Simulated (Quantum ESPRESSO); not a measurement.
# Where the states of CaHBr monolayer lie

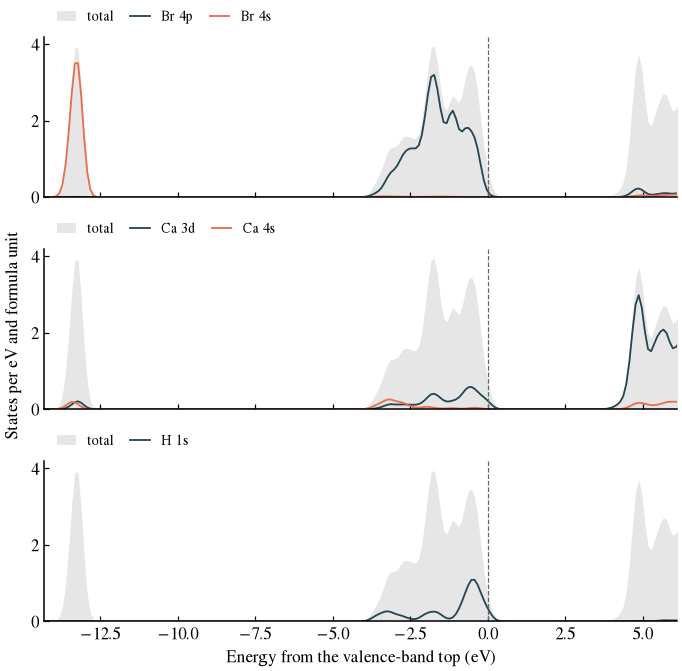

CaHBr monolayer, with a = 3.732 Å in the plane. Computed with PBEsol in Quantum ESPRESSO (a plane-wave cutoff of 544 eV and 8 × 8 × 1 k-points). The curves are smoothed (Gaussian, σ = 0.14 eV). Zero is the top of the valence band.

At the top of the valence band, within 1 eV of its edge, the states are a mix of Br 4p (49 %), H 1s (31 %) and Ca 3d (18 %). Above the gap of 4.1 eV, the first 1.5 eV of empty states are mainly Ca 3d (81 %). Two groups of filled states stand apart in the plot, 9.1 eV from each other: 8 electrons per formula unit between −3.8 and 0.0 eV (Br 4p leads) and 2 electrons per formula unit between −13.7 and −12.9 eV (Br 4s leads). The highest peak of filled states in the plot, at about −1.7 eV, is mainly Br 4p (81 %) with Ca 3d (10 %).

PBEsol as a rule gives too small a gap.

Measured cost of this study's runs, whether or not they are used above (PBEsol, CaHBr, 6 atoms, k-mesh 8×8×1, cutoff 544.2 eV), all on 4 MPI ranks of Arm Neoverse V2, shared host:

| program | run | wall time |
| --- | --- | --- |
| Quantum ESPRESSO's pw.x | SCF | 32 s |
| Quantum ESPRESSO's projwfc.x | projections | 1.2 s |

Each time is that of one step. Some steps read the files of earlier runs, which need not all be listed here.

[This study's Quantum ESPRESSO runs used version 7.5.]
